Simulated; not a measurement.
# BS (doublet): trial inputs and their diagnosis at distance B1–S2 = 1.261 Å

2 inputs are run for BS (doublet) as typed; the log has to tell whether the result can be used and what must change.

Method: the settings change from run to run; program: unnamed code, Gaussian basis.

25 further runs of the same task are left out: 2 for a known fault of the program, 14 that didn't finish, 9 set aside as unsound or not needed.

### Step 1. What is computed

The geometry derives from a PBE0/def2-TZVP stationary point (not a proven minimum). One bond is set to the value named and the two fragments are kept rigid.

2 atoms, charge 0, spin multiplicity 2.

Atoms are counted from 1 here; the program's logs count them from 0.

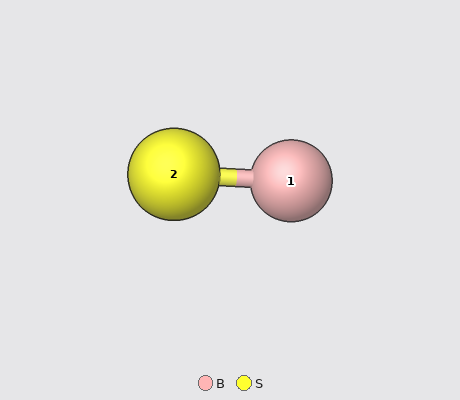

The geometry (boron pink, sulfur yellow); atoms are numbered from 1 in the order of the file.

### Step 2. Try 1

File in.yaml:

```yaml
crystal:
  periodic: [false, false, false]
  atoms:
    - {symbol: B, position_ang: [0.000000, 0.000000, 0.000000]}
    - {symbol: S, position_ang: [0.000000, 0.000000, 1.261000]}
basis:
  gaussian: {orbitals: "6-31G*"}
magnetization: {spin_polarized: false, initial_magnetization: 2}
correlation: {method: fic_nevpt4_sd, electrons: outside_noble_gas, active_space: {window: {electrons: 3, orbitals: 3}}}
accuracy: high
```

Command:

```console
$ dft run in.yaml --threads 1 --pin off --events-out ev --progress --plain --max-ram 2393MiB
```

Standard output:

```text
Error: a molecule whose nuclei and cores have a total charge of 21 cannot have a net charge of 0 together with 2 unpaired electrons
```

Wall time 0.03 s (1 thread of Arm Neoverse V2, shared host).

**Diagnosis.** The run was refused. The number of unpaired electrons doesn't fit the electron count. Fix: make charge and initial_magnetization agree.

### Step 3. Try 2

File in.yaml:

```yaml
crystal:
  periodic: [false, false, false]
  atoms:
    - {symbol: B, position_ang: [0.000000, 0.000000, 0.000000]}
    - {symbol: S, position_ang: [0.000000, 0.000000, 1.261000]}
basis:
  gaussian: {orbitals: 6-31G}
magnetization: {spin_polarized: false, initial_magnetization: 1}
correlation: {method: mp2, frozen_orbitals: {B: 0}}
scf: {lower_state_search: off}
```

Same command.

Standard output:

```text
Functional definition: HF
  name "HF"
  cite "Fock, Z. Phys. 61, 126 (1930) doi:10.1007/BF01340294"
  parent pbe
  exchange = exact_x
  correlation = 0
these checks for a lower state are left out or cut short: stability, starts, cluster_reference, orbital_swaps, neighbouring_geometries, increment
Error: "frozen_orbitals" has no count for S
```

It took 0.03 s on 1 thread of Arm Neoverse V2, shared host.

What is wrong: The run was refused. The frozen-orbital counts are incomplete or too large. To mend it, leave frozen_orbitals out, or give each element a count that its core has.

### Step 4. Summary

```
try                   level    ended                                                            cause    time
  1  NEVPT4(SD)(3,3)/6-31G*  refused  the number of unpaired electrons doesn't fit the electron count  0.03 s
  2       MP2 on ROHF/6-31G  refused            the frozen-orbital counts are incomplete or too large  0.03 s
```

2 refused.
